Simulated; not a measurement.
## Preparing LaBr3 (P6_3/m) as a host crystal

Before any defect goes in: LaBr3 (P6_3/m) at rest, and how it screens a charge.

Method: plane-wave PAW DFPT, PBEsol; dielectric tensors, Born charges and zone-centre modes of the host, in the first sound run; inputs show where later runs differ.

### Step 1. Set-up

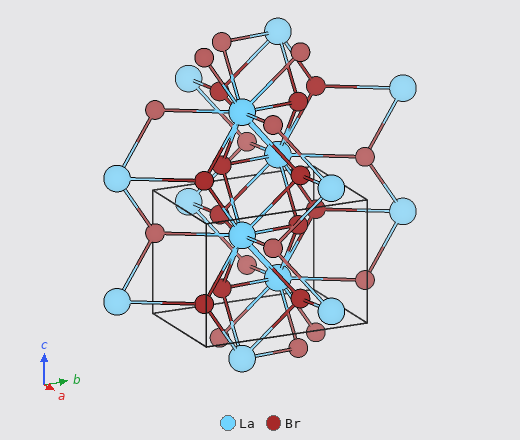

The starting structure, seen slightly off an axis (lanthanum blue, bromine red). 1×1×2 cells are drawn. Some periodic images of atoms are drawn too.

### Step 2. Dielectric tensors of the host

The response to a uniform electric field gives the electronic dielectric tensor.

The input, eps/input.yaml:

```yaml
crystal:
  lattice:
    - [7.9409962808, 2.85e-08, 0.0]
    - [-3.9704981651, 6.8771044963, 0.0]
    - [0.0, 0.0, 4.4392307723]
  atoms:
    - { symbol: La, position: [0.6666666667, 0.3333333333, 0.75] }
    - { symbol: La, position: [0.3333333333, 0.6666666667, 0.25] }
    - { symbol: Br, position: [0.6138261095, 0.7000071168, 0.75] }
    - { symbol: Br, position: [0.9138189927, 0.6138261095, 0.25] }
    - { symbol: Br, position: [0.3861738905, 0.2999928832, 0.25] }
    - { symbol: Br, position: [0.0861810073, 0.3861738905, 0.75] }
    - { symbol: Br, position: [0.2999928832, 0.9138189927, 0.75] }
    - { symbol: Br, position: [0.7000071168, 0.0861810073, 0.25] }
basis:
  ecutwfc: 420
hamiltonian:
  xc: pbesol
kpoints:
  mp_grid: { grid: [4, 4, 6] }
scf:
  occupations: { method: fixed }
  max_iter: 100
phonons:
  method: dfpt
  dielectric: true
  rigid_motions: translations
```

Command:

```console
> dft run input.yaml --threads 8 --pin off --max-ram 17899MiB --backend cpu --events-out ev --progress --plain --runs-dir out
```

Numbers of over 12 decimals in the logs are rounded to 6 here.

Log:

```text
[... repeated set-up lines and file paths are left out, and long positions are rounded to six places ...]
Engine: dft, aarch64-unknown-linux-gnu
Pseudopotentials: kind: paw
Pseudopotential: La, paw, valence charge 11, recommended cutoff 420 eV (normal), La.paw
Pseudopotential: Br, paw, valence charge 7, recommended cutoff 420 eV (normal), Br.paw
Functional definition: PBEsol
  exchange = pbesol_x
  correlation = pbesol_c
Crystal: 8 atoms, lattice volume = 242.431 Å³
Basis set: ecut = 420 eV, 4737 PW (Γ), exchange–correlation on 108×108×60 points (8 copies of the dense FFT grid, shifted against one another)
Bands: 40, of which v1, the nominal top of the filled ones, is band 32 counted from 1 (31 counted from 0)
Symmetry: 12 space group operations
k-points: 52 of 96 (irreducible under 1 space group operation, time reversal used)
Non-local potential: La, projectors of the file, l = 0: 3, l = 1: 2, l = 2: 2, l = 3: 3
Non-local potential: Br, projectors of the file, l = 0: 2, l = 1: 2, l = 2: 2
PAW form: soft (Blöchl's): semilocal exchange-correlation on the pseudo side does not see the compensation charge
PAW frozen core: La, regenerated for the run's functional, and the local potential with it (the file was generated under x = pbe(κ = 0.804, μ = 0.219515), c = pbe(β = 0.066725))
PAW frozen core: Br, regenerated for the run's functional, and the local potential with it (the file was generated under x = pbe(κ = 0.804, μ = 0.219515), c = pbe(β = 0.066725))
PAW one-centre angular grid: La, 590 points (default); XC on 64 Gauss nodes
PAW one-centre angular grid: Br, 110 points (default); XC on 64 Gauss nodes
Initial density: superposition of atomic densities (neutral atoms: chi_scale 0, normalization atom), corrected by the library's trained network
Initial wavefunctions: pseudopotential atomic-orbital guess
Functional: x = pbesol(κ = 0.804, μ = 0.123457), c = pbesol(β = 0.046)
SCF iter   1: F=—  HF=-28757.661205 eV  |F-HF|=—  |Δ(HF+E_count)|=         —  Δρ=3.53e-3  dr2=3.25e-2  ethr=1.77e-3  ⟨swp⟩=5.5  Hψ=8410  notcnv=0  defer=164
preconditioner: auto → Resta (q_TF=auto, 2.185 Å⁻¹)  ε∞=4.5  [insulator: Δε(μ)=3.072 eV  Ē_g=9.941 eV  n_scr=44 (ndim 8)  ℏωp=18.5 eV  f_vac=0.070  ε∞_Penn≈4.5]
SCF iter   2: F=—  HF=-28757.661830 eV  |F-HF|=—  |Δ(HF+E_count)|=   6.25e-4  Δρ=1.81e-3  dr2=5.70e-3  ethr=5.08e-5  ⟨swp⟩=3.1  Hψ=3954  notcnv=0  defer=309
SCF iter   3: F=—  HF=-28757.665169 eV  |F-HF|=—  |Δ(HF+E_count)|=   3.34e-3  Δρ=4.27e-4  dr2=3.13e-4  ethr=8.91e-6  ⟨swp⟩=3.0  Hψ=3709  notcnv=0  defer=311
SCF iter   4: F=—  HF=-28757.665507 eV  |F-HF|=—  |Δ(HF+E_count)|=   3.37e-4  Δρ=7.61e-5  dr2=1.46e-5  ethr=4.89e-7  ⟨swp⟩=2.2  Hψ=3457  notcnv=0  defer=308
SCF iter   5: F=—  HF=-28757.665520 eV  |F-HF|=—  |Δ(HF+E_count)|=   1.34e-5  Δρ=1.54e-5  dr2=7.81e-7  ethr=2.28e-8  ⟨swp⟩=2.0  Hψ=3259  notcnv=0  defer=190
SCF iter   6: F=—  HF=-28757.665632 eV  |F-HF|=—  |Δ(HF+E_count)|=   1.12e-4  Δρ=2.88e-6  dr2=3.49e-8  ethr=1.22e-9  ⟨swp⟩=2.0  Hψ=3426  notcnv=0  defer=103
SCF iter   7: F=—  HF=-28757.665632 eV  |F-HF|=—  |Δ(HF+E_count)|=   6.40e-8  Δρ=7.86e-7  dr2=3.74e-9  ethr=5.46e-11  ⟨swp⟩=2.0  Hψ=3491  notcnv=0  defer=103
SCF iter   8: F=—  HF=-28757.665632 eV  |F-HF|=—  |Δ(HF+E_count)|=   9.99e-9  Δρ=2.29e-7  dr2=3.81e-10  ethr=5.85e-12  ⟨swp⟩=2.1  Hψ=3191  notcnv=0  defer=103
SCF iter   9: F=-28757.665632 eV  HF=-28757.665632 eV  |F-HF|=4.00e-11  |Δ(HF+E_count)|=   1.31e-9  Δρ=6.06e-8  dr2=1.89e-11  ethr=1.00e-12  ⟨swp⟩=15.3  Hψ=16007  notcnv=0
SCF 1 converged in 9 iterations: F = -28757.665632 eV  dr2 = 1.89e-11
  greatest PAW one-centre occupation: 0.972 electrons in one spin orbital (limit 2), on the La atom at site 1 (counted from 0), in its partial waves of l = 0
NSCF: frozen V_eff on 2 k-points
DFPT response loops at Γ: preconditioner auto → Resta (q_TF=auto, 2.185 Å⁻¹)  ε∞=4.4 (no band partly filled); β = 1.00, the filter's whole step (`scf.mixing.beta` (0.50) is not read by the response loops at its default; [...]
── the response to a field inside a basis, on 4×4×6 k-points: an SCF that follows is theirs, and a resumed run solves both again ──
Bands: 33, of which v1, the nominal top of the filled ones, is band 32 counted from 1 (31 counted from 0)
k-points: 24 of 96 (irreducible under 4 space group operations)
Initial density: handed on by an earlier stage of this run
Initial wavefunctions: pseudopotential atomic-orbital guess (no wavefunctions were taken with the density)
Eigensolver: Dense (24 Hₖ)
SCF iter   1: F=—  HF=-28757.519530 eV  |F-HF|=—  |Δ(HF+E_count)|=         —  Δρ=2.51e-4  dr2=7.00e-5  ethr=1.00e-1
SCF iter   2: F=—  HF=-28757.519569 eV  |F-HF|=—  |Δ(HF+E_count)|=   3.86e-5  Δρ=1.40e-4  dr2=2.36e-5  ethr=1.09e-7
SCF iter   3: F=—  HF=-28757.519588 eV  |F-HF|=—  |Δ(HF+E_count)|=   1.90e-5  Δρ=1.24e-5  dr2=4.44e-7  ethr=3.69e-8
SCF iter   4: F=-28757.519589 eV  HF=-28757.519589 eV  |F-HF|=5.83e-8  |Δ(HF+E_count)|=   5.15e-7  Δρ=2.07e-6  dr2=3.28e-8  ethr=6.93e-10
SCF 1 converged in 4 iterations: F = -28757.519589 eV  dr2 = 3.28e-8
DFPT response loops at Γ: preconditioner auto → Resta (q_TF=auto, 2.185 Å⁻¹)  ε∞=4.3 (no band partly filled); β = 1.00, the filter's whole step (`scf.mixing.beta` (0.50) is not read by the response loops at its default; [...]
SCF converged after 9 iterations
Free energy (F): -28757.665632 eV
Harris-Foulkes:  -28757.665632 eV  (|F-HF|=4.00e-11)
Internal energy: -28757.665632 eV  (E = F + TS)
E sigma→0 (E₀):  -28757.665632 eV
Fermi energy:    4.757426 eV
--- Per-component energies (eV) ---
  E_band       = -223.100323
  E_kinetic    = 1184.341768
  E_local      = -2364.353600  (includes V_loc(G=0)·N_el)
  E_nonlocal   = 620.167855
  E_hartree    = 729.531966
  E_xc         = -1847.759183
  E_vxc        = -919.963319  (∫ρ·V_xc dr)
  E_paw        = -23876.199055  (= ΣΔE_a)
  E_vpaw       = -202.356875  (= ΣTr[D̂ρ^β])
  E_aug_tail   = -0.000002  (compensation charges beyond the density's cutoff)
  E_ewald      = -3204.288023
  E_core_change = 0.892641  (= ΣΔE_core)
  E_smearing   = -0.000000  (= −TS)
  E_closure    = -0.000000  (closes the sum)
  Σ components = -28757.665632   (vs F -28757.665632, Δ=0.00e0)
--- Band table (eV; the first three rows and the last of 52) ---
  k-point 0: bands = ["-26.6175", "-26.6101", "-10.7653", "-10.7653", [... 32 left out ...] "8.0832", "8.1139", "8.1139", "8.1343"]
  k-point 1: bands = ["-26.6141", "-26.6077", "-10.7033", "-10.7033", [... 32 left out ...] "8.0767", "8.0767", "8.0853", "8.1213"]
  [... further k-points left out ...]
--- Phonons (Γ-DFPT): 5 representative perturbations + reference, on 52 of 96 k-points (Σ response iterations 15) ---
  k mesh reduced under 1 symmetry operation, with k and −k counted as one. Each operation leaves every solved perturbation unchanged. A smaller set is not considered because the run solves the response to a homogeneous field
  ASR residual: 2.318e-4 → 0.000e0 eV/Å²; symmetrization residual: 1.749e-5 eV/Å²
  ASR residual per site (eV/Å²): 1.54e-4 1.54e-4 1.79e-4 2.32e-4 1.79e-4 2.32e-4 1.66e-4 1.66e-4
  Γ frequencies (cm⁻¹): 0.00 0.00 0.00 72.52 73.11 73.11 75.07 102.87 102.87 106.51 111.82 111.82 114.96 114.96 123.30 128.25 128.25 128.75 132.86 132.86 138.26 138.26 144.19 155.56
  ε∞ (high-frequency dielectric tensor):
        4.485994    -0.000000     0.000000
       -0.000000     4.485994    -0.000000
        0.000000    -0.000000     4.948122
  ε⁰ (static dielectric tensor: ions relaxed, cell fixed):
        8.782051    -0.000000    -0.000000
       -0.000000     8.782051     0.000000
       -0.000000     0.000000    11.402702
  ε⁰ − ε∞ (ionic part):
        4.296057    -0.000000    -0.000000
       -0.000000     4.296057     0.000000
       -0.000000     0.000000     6.454580
  softest optical mode at Γ: 72.52 cm⁻¹; the repairs (sum rule, projections) moved no ω² at Γ by more than (1.63 cm⁻¹)²
  Born effective charges Z* (e; rows j = field, columns β = displacement):
    site 0:
         3.67465    0.06037    0.00000
        -0.06037    3.67465   -0.00000
         0.00000   -0.00000    4.61088
    site 1:
         3.67465    0.06037    0.00000
        -0.06037    3.67465   -0.00000
         0.00000   -0.00000    4.61088
    site 2:
        -1.53617    0.46103   -0.00000
         0.50128   -0.91359    0.00000
        -0.00000   -0.00000   -1.53696
    site 3:
        -1.48593   -0.53028   -0.00000
        -0.49004   -0.96383    0.00000
        -0.00000    0.00000   -1.53696
    site 4:
        -1.53617    0.46103   -0.00000
         0.50128   -0.91359    0.00000
        -0.00000   -0.00000   -1.53696
    site 5:
        -1.48593   -0.53028   -0.00000
        -0.49004   -0.96383    0.00000
        -0.00000    0.00000   -1.53696
    site 6:
        -0.65255    0.00888    0.00000
         0.04913   -1.79722   -0.00000
         0.00000   -0.00000   -1.53696
    site 7:
        -0.65255    0.00888    0.00000
         0.04913   -1.79722    0.00000
         0.00000   -0.00000   -1.53696
  Z* charge neutrality: 1.179e-2 e pre-enforcement
  solved inside a basis spanned on kpoints, on 4×4×6 k-points, its susceptibility summed on 6×6×8: ε∞ is read to err by 2.7e-2, Z* by 1.8e-2 e (field_mesh: kpoints solves on kpoints); Z* is corrected for what the basis lacks
  optical modes at Γ without the LO–TO term, one row a degenerate level:
      ω (cm⁻¹)  modes    IR ((D/Å)²/amu)
         72.52      1             0.0000
         73.11      2             0.0000
         75.07      1             0.0000
        102.87      2             0.0000
        106.51      1             0.0000
        111.82      2             4.6846
        114.96      2             0.0000
[...]
optical modes at Γ + LO–TO along q̂ = [1.0000, 0.0000, 0.0000]:
      ω (cm⁻¹)  modes    IR ((D/Å)²/amu)
[...]
optical modes at Γ + LO–TO along q̂ = [0.0000, 1.0000, 0.0000]:
      ω (cm⁻¹)  modes    IR ((D/Å)²/amu)
[...]
optical modes at Γ + LO–TO along q̂ = [0.0000, 0.0000, 1.0000]:
      ω (cm⁻¹)  modes    IR ((D/Å)²/amu)
[...]
75.07      1             0.0000
        102.87      2             0.0000
        106.51      1             0.0000
        111.82      2             4.6846
        114.96      2             0.0000
        128.25      2             0.0000
        128.75      1             0.0000
        132.86      2            10.6262
        138.26      2             0.0000
        144.19      1             0.0000
        155.56      1             0.0000
        187.18      1            11.1545
```

Run time: 1.7 min. Hardware: 8 threads of Arm Neoverse V1, shared host; peak memory 2.7 GiB; 13 min of CPU time.

Electronic dielectric tensor:

```
4.49 0.00 0.00
0.00 4.49 0.00
0.00 0.00 4.95
```

Static dielectric tensor:

```
 8.78  0.00  0.00
 0.00  8.78  0.00
 0.00  0.00 11.40
```

The principal values of the electronic dielectric tensor are 4.49, 4.49 and 4.95. The principal values of the static dielectric tensor are 8.78, 8.78 and 11.40.

[end of part 1 of 3]

[Logs are printed without paths, hosts, clocks, repeated set-up lines and the standing remarks that a program may print on its own settings, such as how far it seeks lower states.]

[Hosts, paths, dates, database ids (printed as entryN), source tags and the programs' standing remarks are cut or masked in the printed files.]

[Runs of the host that timed out are not shown.]

[For some hosts the program warned that the k-mesh of the response run may be too coarse for force constants and the static dielectric constant; such warnings are not always shown.]
